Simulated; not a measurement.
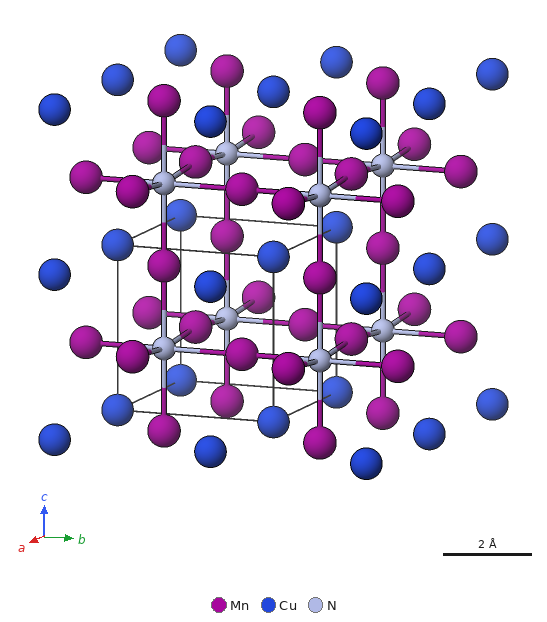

Figure 1. The structure as given in the input (ball-and-stick view of the cell of the calculation, repeated 2 × 2 × 2, seen slightly off an axis).

## Mn3CuN: single-point calculation

The run: single-point calculation of Mn3CuN (Pmm2, 5 atoms in the cell). Method and program: DFT PBE, scalar-relativistic, plane waves, PAW, spin-polarised.

The structure derives from a Materials Project entry. Figures and captions count atoms from 1; the log counts them from 0 in places.

Log
```
Engine: dft, aarch64-unknown-linux-gnu
Pseudopotentials: kind: paw
Pseudopotential: Mn, paw, valence charge 15, recommended cutoff 420 eV (normal), Mn.paw
Pseudopotential: Cu, paw, valence charge 19, recommended cutoff 420 eV (normal), Cu.paw
Pseudopotential: N, paw, valence charge 5, recommended cutoff 420 eV (normal), N.paw
Functional definition: PBE
  parameter kappa = 0.804
  parameter beta = 0.06672455060314922
  exchange = pbe_x(kappa = kappa, mu = beta*pi^2/3)
  correlation = pbe_c(beta = beta)
Crystal: 5 atoms, lattice volume = 56.131 Å³
Basis set: ecut = 420 eV, 1045 PW (Γ), exchange–correlation on 54×54×54 points (8 copies of the dense FFT grid, shifted against one another)
Bands: 46, of which v1, the nominal top of the filled ones, is band 35 counted from 1 (34 counted from 0)
Symmetry: 4 space group operations
Space group: Pmm2 (ITA 25), of the structure as read, at distance tolerance 3.8e-5 Å
Magnetic group: BNS 25.57 (UNI 155), of the structure as read, at distance tolerance 3.8e-5 Å
k-points: 125 of 512 (time reversal used)
Non-local potential: Mn, projectors of the file, l = 0: 3, l = 1: 2, l = 2: 3, l = 3: 1
Non-local potential: Cu, projectors of the file, l = 0: 3, l = 1: 2, l = 2: 3, l = 3: 1
Non-local potential: N, projectors of the file, l = 0: 2, l = 1: 2, l = 2: 1
PAW form: soft (Blöchl's): semilocal exchange-correlation on the pseudo side does not see the compensation charge
PAW one-centre angular grid: Mn, 590 points (default); XC on 64 Gauss nodes
PAW one-centre angular grid: Cu, 590 points (default); XC on 64 Gauss nodes
PAW one-centre angular grid: N, 110 points (default); XC on 64 Gauss nodes
Initial density: superposition of atomic densities (chi_scale 0.1, normalization cell, long waves kept (reshape's long-wave potential 0.01 eV rms))
Starting moments: Σ|m| = 6.6 μB on 5 of 5 sites
Initial wavefunctions: pseudopotential atomic-orbital guess
Functional: x = pbe(κ = 0.804, μ = 0.2195149727645171), c = pbe(β = 0.06672455060314922)
SCF iter   1: F=—  HF=-18700.390903 eV  |F-HF|=—  |Δ(HF+E_count)|=         —  Δρ=5.93e-2 (↑4.46e-2 ↓5.93e-2)  dr2=3.44e0  dr2_m=4.11e-1  M=5.939 μB ∫|m|=6.296 μB  β_m=0.30  ethr=3.10e-3  ⟨swp⟩=4.7  Hψ=34568  notcnv=0  defer=69
Mixer restart at iter 1: flushing history
preconditioner: auto → Kerker (q_TF=auto, 2.824 Å⁻¹)  [metal: Δε(μ)=0.001 eV  Ē_g=7.285 eV  σ=0.050 eV  W_gap=0.01  n_scr=18 (ndim 8)  ℏωp=30.1 eV  f_vac=0.000  D(μ)=6.72/eV (n_scr^D=92)]
spin=Collinear: Kerker preconditioning applied to the charge; magnetization (m = ρ↑ − ρ↓) channel mixes plain (no charge-response kernel on spin).
SCF iter   2: F=—  HF=-18702.056342 eV  |F-HF|=—  |Δ(HF+E_count)|=    1.67e0  Δρ=4.47e-2 (↑4.47e-2 ↓3.32e-2)  dr2=6.31e-1  dr2_m=6.47e-1  M=6.738 μB ∫|m|=7.195 μB  β_m=0.39  ethr=3.10e-3  ⟨swp⟩=2.2  Hψ=18353  notcnv=0  defer=874
SCF iter   3: F=—  HF=-18703.864560 eV  |F-HF|=—  |Δ(HF+E_count)|=    1.81e0  Δρ=3.85e-2 (↑3.85e-2 ↓3.37e-2)  dr2=7.71e-1  dr2_m=4.77e-1  M=6.992 μB ∫|m|=7.510 μB  β_m=0.59  ethr=9.14e-4  ⟨swp⟩=2.3  Hψ=15077  notcnv=0  defer=869
SCF iter   4: F=—  HF=-18705.590420 eV  |F-HF|=—  |Δ(HF+E_count)|=    1.73e0  Δρ=1.82e-2 (↑1.82e-2 ↓1.29e-2)  dr2=1.33e-1  dr2_m=1.02e-1  M=7.103 μB ∫|m|=7.673 μB  β_m=0.82  ethr=9.14e-4  ⟨swp⟩=2.6  Hψ=18704  notcnv=0  defer=835
SCF iter   5: F=—  HF=-18706.133844 eV  |F-HF|=—  |Δ(HF+E_count)|=         —  Δρ=2.56e-2 (↑2.56e-2 ↓1.43e-2)  dr2=4.15e-1  dr2_m=1.40e-1  M=7.349 μB ∫|m|=7.957 μB  β_m=0.82  ethr=1.93e-4  ⟨swp⟩=3.0  Hψ=24053  notcnv=0  defer=841
Mixer restart at iter 5: flushing history
SCF iter   6: F=—  HF=-18706.230854 eV  |F-HF|=—  |Δ(HF+E_count)|=   9.70e-2  Δρ=2.25e-2 (↑1.96e-2 ↓2.25e-2)  dr2=4.96e-1  dr2_m=1.94e-2  M=7.115 μB ∫|m|=7.736 μB  β_m=0.64  ethr=1.93e-4  ⟨swp⟩=3.0  Hψ=26007  notcnv=0  defer=831
SCF iter   7: F=—  HF=-18706.117342 eV  |F-HF|=—  |Δ(HF+E_count)|=   1.14e-1  Δρ=3.89e-3 (↑3.50e-3 ↓3.89e-3)  dr2=3.19e-2  dr2_m=1.14e-3  M=7.238 μB ∫|m|=7.868 μB  β_m=0.61  ethr=1.93e-4  ⟨swp⟩=3.0  Hψ=25377  notcnv=0  defer=837
SCF iter   8: F=—  HF=-18706.107863 eV  |F-HF|=—  |Δ(HF+E_count)|=   9.48e-3  Δρ=3.30e-3 (↑3.11e-3 ↓3.30e-3)  dr2=1.16e-2  dr2_m=2.14e-3  M=7.263 μB ∫|m|=7.904 μB  β_m=0.64  ethr=4.63e-5  ⟨swp⟩=2.5  Hψ=19955  notcnv=0  defer=840
SCF iter   9: F=—  HF=-18706.107931 eV  |F-HF|=—  |Δ(HF+E_count)|=   6.82e-5  Δρ=3.11e-3 (↑1.86e-3 ↓3.11e-3)  dr2=7.32e-3  dr2_m=4.28e-4  M=7.232 μB ∫|m|=7.878 μB  β_m=0.81  ethr=1.68e-5  ⟨swp⟩=2.0  Hψ=13622  notcnv=0  defer=840
SCF iter  10: F=—  HF=-18706.107268 eV  |F-HF|=—  |Δ(HF+E_count)|=   6.62e-4  Δρ=8.49e-4 (↑6.94e-4 ↓8.49e-4)  dr2=7.48e-4  dr2_m=4.69e-5  M=7.235 μB ∫|m|=7.885 μB  β_m=0.73  ethr=1.06e-5  ⟨swp⟩=2.0  Hψ=16524  notcnv=0  defer=840
SCF iter  11: F=—  HF=-18706.107032 eV  |F-HF|=—  |Δ(HF+E_count)|=   2.36e-4  Δρ=4.11e-4 (↑4.11e-4 ↓2.09e-4)  dr2=1.09e-4  dr2_m=3.30e-5  M=7.234 μB ∫|m|=7.886 μB  β_m=0.77  ethr=1.08e-6  ⟨swp⟩=2.0  Hψ=17316  notcnv=0  defer=837
SCF iter  12: F=—  HF=-18706.107021 eV  |F-HF|=—  |Δ(HF+E_count)|=   1.10e-5  Δρ=2.60e-4 (↑1.44e-4 ↓2.60e-4)  dr2=6.01e-5  dr2_m=5.77e-6  M=7.233 μB ∫|m|=7.885 μB  β_m=0.89  ethr=1.57e-7  ⟨swp⟩=2.0  Hψ=15744  notcnv=0  defer=837
SCF iter  13: F=—  HF=-18706.106876 eV  |F-HF|=—  |Δ(HF+E_count)|=   1.45e-4  Δρ=5.16e-5 (↑5.16e-5 ↓4.22e-5)  dr2=6.45e-7  dr2_m=8.97e-7  M=7.231 μB ∫|m|=7.883 μB  β_m=0.94  ethr=8.71e-8  ⟨swp⟩=2.0  Hψ=14479  notcnv=0  defer=837
SCF iter  14: F=—  HF=-18706.106876 eV  |F-HF|=—  |Δ(HF+E_count)|=   5.37e-7  Δρ=3.68e-5 (↑3.34e-5 ↓3.68e-5)  dr2=1.08e-6  dr2_m=2.75e-7  M=7.231 μB ∫|m|=7.883 μB  β_m=0.97  ethr=9.34e-10  ⟨swp⟩=2.3  Hψ=18202  notcnv=0  defer=837
SCF iter  15: F=—  HF=-18706.106877 eV  |F-HF|=—  |Δ(HF+E_count)|=   8.87e-8  Δρ=2.38e-5 (↑2.38e-5 ↓5.88e-6)  dr2=4.05e-7  dr2_m=5.18e-8  M=7.231 μB ∫|m|=7.883 μB  β_m=0.78  ethr=9.34e-10  ⟨swp⟩=2.0  Hψ=17524  notcnv=0  defer=837
SCF iter  16: F=—  HF=-18706.106876 eV  |F-HF|=—  |Δ(HF+E_count)|=   6.72e-8  Δρ=1.19e-5 (↑1.19e-5 ↓3.45e-6)  dr2=4.80e-8  dr2_m=2.41e-8  M=7.231 μB ∫|m|=7.883 μB  β_m=0.73  ethr=5.86e-10  ⟨swp⟩=2.2  Hψ=17158  notcnv=0  defer=837
SCF iter  17: F=-18706.106876 eV  HF=-18706.106876 eV  |F-HF|=4.71e-8  |Δ(HF+E_count)|=   5.30e-9  Δρ=4.96e-6 (↑4.96e-6 ↓4.54e-6)  dr2=4.98e-8  dr2_m=6.69e-10  M=7.231 μB ∫|m|=7.883 μB  ethr=6.96e-11  ⟨swp⟩=7.6  Hψ=44400  notcnv=0
SCF 1 converged in 17 iterations: F = -18706.106876 eV  dr2 = 4.98e-8
  greatest PAW one-centre occupation: 1.001 electrons in one spin orbital (limit 2), on the Mn atom at site 2 (counted from 0), in its partial waves of l = 1
```

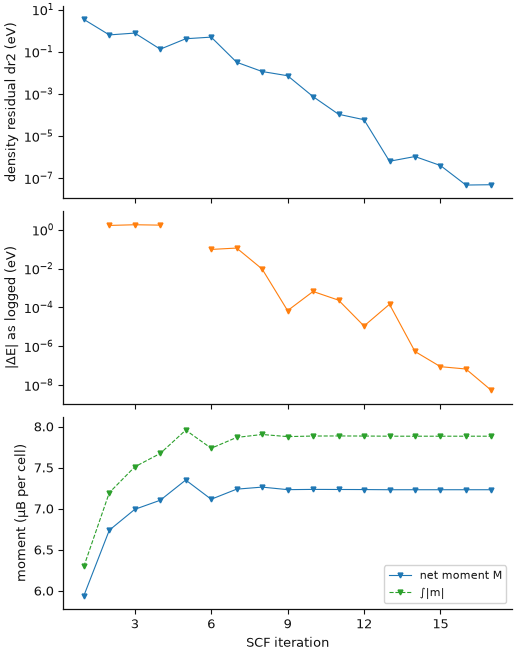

Figure 2. Convergence of the self-consistent field: density residual dr2, size of the energy change and magnetic moment against the SCF iteration. The residual comes down, with one marked jump up, by a factor of about 3, at step 5. The net moment goes from 5.9 to 7.2 μB per cell.

```
WARN: an SCF from ferrimagnetic starting moments (2.50, -2.25, 2.56, 0.15, -0.12 Bohr magnetons, atom by atom) was not made, by what the run has read of turns of its moments that order reads lower: the deck asks for what bars it, or types moments that do (magnetization.spin_polarized, in the input reference, names some of the keys), or the run goes by scf.lower_state_search: light, the default, which as a rule tries one only behind a close that has lost an order of both signs, or on which an open d or half-filled 4f shell of a PAW file has lost a moment that was set nearer to Hund's than to what is left; or, under a Hubbard U, one that names an f shell that the input leaves bare beside given moments, or a larger moment for a shell of low spin that is given one. standard, with a start from the atoms, tries one behind each close (in a relaxation, ahead of its steps or at their end). To set out from that order, type those moments (crystal.atoms[].spin; where shells were raised to Hund's moment, beside crystal.symmetry.detect: false) under scf.lower_state_search: light. The bands of the close that named these starting moments, or of the one ahead of a search that led to it (under cold or Methfessel-Paxton smearing those of the Gaussian ahead of it) read a cost of -43.18 meV for the turn to them, carried on from a small turn (-43.18 by the pairs of d shells alone)
SCF converged after 17 iterations
Magnetization: 7.2309 μB (38.1155 up, 30.8845 down)
Absolute magnetization: 7.8863 μB (∫|ρ↑−ρ↓|, with the PAW one-centre terms)
Spin contamination: 0.1405 ħ² per cell (⟨S²⟩ above its minimum at these occupations)
Per-site moments (μB) at R_I (Å): [(2.1556530459372154, 0.7921200173845074), (1.9392270908323286, 0.78969969375), (2.2077395273949367, 0.78969969375), (0.1634642775008644, 1.073943383542268), (-0.1203477510273724, 0.78969969375)]
Free energy (F): -18706.106876 eV
Harris-Foulkes:  -18706.106876 eV  (|F-HF|=4.71e-8)
Internal energy: -18706.102742 eV  (E = F + TS)
E sigma→0 (E₀):  -18706.104809 eV
Entropy (-TS):   -0.004134 eV (-0.827 meV/atom)
Fermi energy:    16.514404 eV
--- Per-component energies (eV) ---
  E_band       = -983.889716
  E_kinetic    = 1348.111822
  E_local      = -9824.125165  (includes V_loc(G=0)·N_el)
  E_nonlocal   = 1161.378444
  E_hartree    = 4163.203221
  E_xc         = -491.319481
  E_vxc        = -629.515398  (∫ρ·V_xc dr)
  E_paw        = -5690.316316  (= ΣΔE_a)
  E_vpaw       = -1366.151651  (= ΣTr[D̂ρ^β])
  E_aug_tail   = 0.000339  (compensation charges beyond the density's cutoff)
  E_ewald      = -9373.035607
  E_smearing   = -0.004134  (= −TS)
  E_closure    = 0.000000  (closes the sum)
  Σ components = -18706.106876   (vs F -18706.106876, Δ=0.00e0)
--- Forces (eV/Å), atoms counted from 1 ---
  atom   1  Mn     0.00000000     0.00000000    -0.76667326
  atom   2  Mn     0.00000000     0.00000000     0.54691283
  atom   3  Mn     0.00000000     0.00000000     0.14158251
  atom   4  Cu     0.00000000     0.00000000     0.24964952
  atom   5  N      0.00000000     0.00000000    -0.17148765
  max |Σ_I F_I| component: 1.61e-5 eV/Å
--- Stress (GPa, compression-positive) ---
       -0.783878       0.000000       0.000000
        0.000000      -0.043710       0.000000
        0.000000       0.000000      -3.482881
  P = ⅓ Tr σ = -1.4368 GPa (-14.368 kbar)
--- Band table (eV; the first three rows and the last of 250) ---
  k-point 0 ↑: bands = ["-96.1959", "-64.0393", "-63.9858", "-63.8634", "-53.5595", "-53.5567", "-53.5433", "-32.9769", "-32.9311", "-32.8765", "-32.6984", "-32.6853", "-32.6852", "-32.6331", "-32.5416", "-32.5232", "-1.0383", "9.4544", "11.4723", "11.4941", "11.5668", "12.1343", "12.1870", "12.2790", "12.3131", "12.3838", "13.8611", "13.8704", "13.9107", "14.8238", "14.8441", "15.4148", "15.5001", "15.6797", "15.6837", "15.7816", "16.3135", "16.3346", "16.4388", "16.4978", "19.0317", "20.7285", "20.7518", "20.7741", "23.9713", "24.0388"]
  k-point 1 ↑: bands = ["-96.1959", "-64.0388", "-63.9858", "-63.8640", "-53.5595", "-53.5567", "-53.5433", "-32.9747", "-32.9288", "-32.8694", "-32.6984", "-32.6863", "-32.6854", "-32.6407", "-32.5438", "-32.5255", "-0.9610", "9.5337", "11.0605", "11.2901", "11.3526", "12.2031", "12.2645", "12.3346", "12.5288", "12.5677", "13.8106", "13.9113", "13.9569", "14.7744", "14.8764", "15.3923", "15.5499", "15.5654", "15.5844", "15.7707", "16.2642", "16.3158", "16.4380", "16.5175", "19.1312", "20.1927", "20.9793", "21.0225", "24.0770", "24.7436"]
  k-point 2 ↑: bands = ["-96.1959", "-64.0375", "-63.9856", "-63.8654", "-53.5596", "-53.5567", "-53.5433", "-32.9694", "-32.9232", "-32.8497", "-32.6982", "-32.6913", "-32.6854", "-32.6594", "-32.5491", "-32.5313", "-0.7636", "9.4332", "10.6180", "10.9895", "11.0275", "12.3071", "12.4815", "12.4936", "12.8802", "12.8977", "13.6403", "13.9889", "14.0233", "14.5814", "14.9567", "15.2880", "15.3275", "15.3280", "15.4285", "15.7462", "16.0588", "16.3210", "16.4399", "16.5635", "19.2987", "19.6515", "21.6178", "21.6564", "24.2129", "26.0584"]
  k-point 124 ↓: bands = ["-95.8640", "-61.4209", "-61.2745", "-61.2400", "-53.2372", "-53.2369", "-53.2285", "-30.9096", "-30.5313", "-30.4245", "-30.0671", "-30.0296", "-29.9262", "-29.8315", "-29.8013", "-29.7284", "0.6611", "8.6411", "8.6611", "8.6699", "12.7518", "13.4269", "13.4431", "13.4561", "13.9989", "14.0139", "15.8384", "15.8887", "15.9118", "16.4135", "16.5326", "16.5359", "16.7448", "16.8246", "16.8358", "18.3468", "18.3604", "18.7238", "18.7313", "18.7781", "20.4110", "20.4520", "20.4864", "21.9745", "26.4677", "26.5298"]
--- Löwdin populations: 5 sites ---
  site symbol       q [e]    m [muB]
     0     Mn     14.5918     2.5376
     1     Mn     14.6265     2.2814
     2     Mn     14.5837     2.6058
     3     Cu     18.7243     0.1271
     4      N      5.7132    -0.1661
  spilling = 0.011021 (of n_electrons = 69.000000)
--- Bader charges: 5 sites ---
  site symbol  charge [e]  shift [e]    m [muB]
     0     Mn      0.6468     0.0031     2.4745
     1     Mn      0.6270     0.0034     2.2226
     2     Mn      0.6615     0.0034     2.5413
     3     Cu     -0.3986     0.0000     0.0704
     4      N     -1.5367     0.0099    -0.0779
  estimated error of the sums over rays = 6.2e-4 e
```

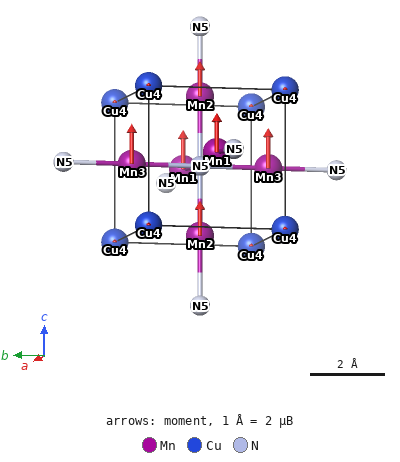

Figure 3. Magnetic moments of the sites as red arrows (ball-and-stick view of the cell of the calculation, seen at an oblique angle; neighbours outside the cell are drawn fainter; atoms are numbered from 1 in the order of the input); small moments hardly show. The run is collinear, so the axis drawn is arbitrary. Site moments: Mn3 (2.21 μB); Mn1 (2.16 μB); Mn2 (1.94 μB); Cu4 (0.16 μB); N5 (−0.12 μB). They are counted near the atoms and needn't add up to the moment of the cell.

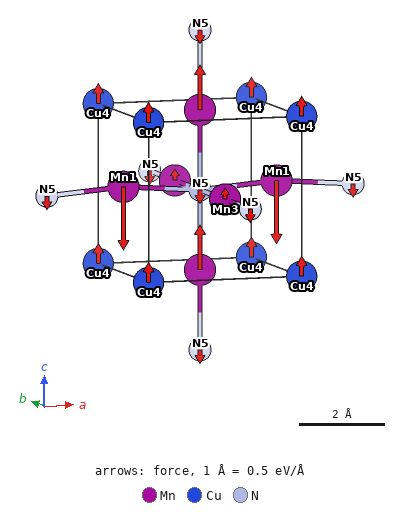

Figure 4. Forces on the atoms as red arrows (ball-and-stick view of the cell of the calculation, seen slightly off an axis; neighbours outside the cell are drawn fainter; atoms are numbered from 1 in the order of the input). The largest act on Mn1 (0.77 eV/Å); Mn2 (0.55 eV/Å); Cu4 (0.25 eV/Å). The geometry is not a stationary point of this energy.

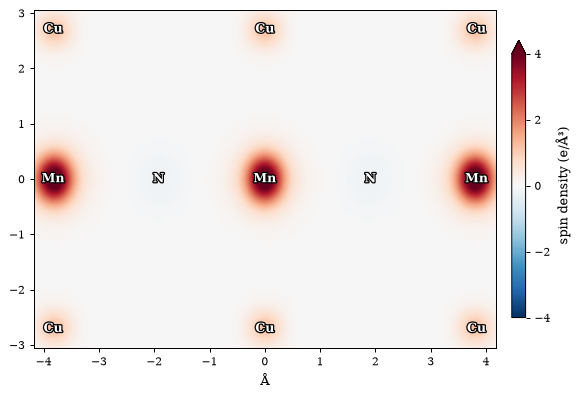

Figure 5. Spin density (up minus down) on the (11̄0) plane of the conventional cell. Atoms in the plane: Mn, Cu and N. The cell of the calculation (5 atoms) carries 7.2 μB net. In a PAW calculation such maps are meaningful between the atoms, not at the nuclei.

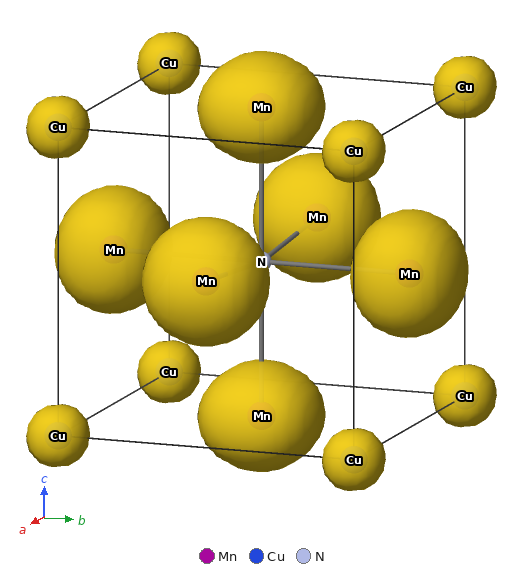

Figure 6. Isosurfaces of the magnetisation density (up minus down) at +0.3 (yellow) and −0.3 e/Å³ (cyan), seen slightly off an axis. Sticks mark near contacts. The outline is the cell set on symmetry axes. The cell of the calculation (5 atoms) carries 7.2 μB net. Only one sign reaches the isovalue.

This output came from the following input.

The input
```yaml
crystal:
  lattice:
    - [3.828847, 0.0, 0.0]
    - [0.0, 3.828847, 0.0]
    - [0.0, 0.0, 3.828847]
  atoms:
    - { symbol: Mn, position: [0.0, 0.5, 0.5391762847], spin: 2.11 }
    - { symbol: Mn, position: [0.5, 0.5, 0.0], spin: 2.11 }
    - { symbol: Mn, position: [0.5, 0.0, 0.5], spin: 2.11 }
    - { symbol: Cu, position: [0.0, 0.0, 0.0], spin: 0.15 }
    - { symbol: "N", position: [0.5, 0.5, 0.5], spin: -0.12 }
magnetization:
  spin_polarized: true
basis:
  ecutwfc: 420
  fft_grid_basis: typed
kpoints:
  mp_grid: { grid: [8, 8, 8] }
hamiltonian:
  xc: pbe
  pseudopotentials: { kind: paw }
scf:
  occupations: { method: gaussian, width: 0.05 }
output:
  forces: true
  stress: true
  eigenvalues: true
  bader: true
  write_density: true
  volumetric_format: npy
  populations: true
```

Command:
```bash
dft run input.yaml --threads 2 --pin off --max-ram 4096MiB --backend cpu --events-out ev --progress --plain --runs-dir out
```

Key numbers

| quantity | value |
| --- | --- |
| outcome | converged |
| space group (tolerance 0.01 Å) | Pmm2 (25) |
| electrons treated | 69 |
| free energy | −18706.1069 eV |
| Fermi energy | 16.514 eV |
| gap on the k-point mesh | none (metallic) |
| net moment of the cell | 7.23 μB |
| integrated absolute moment | 7.89 μB |
| pressure | −1.44 GPa |
| largest force (length of the vector) | 0.767 eV/Å |
| hardware | 2 threads of Arm Neoverse N1, 98 GiB of memory available, shared host |
| wall time | 3 min (CPU time 5.8 min) |
| peak memory | 0.7 GiB |

The electronic state found may not be the lowest one. The program warns: another magnetic order may lie lower.
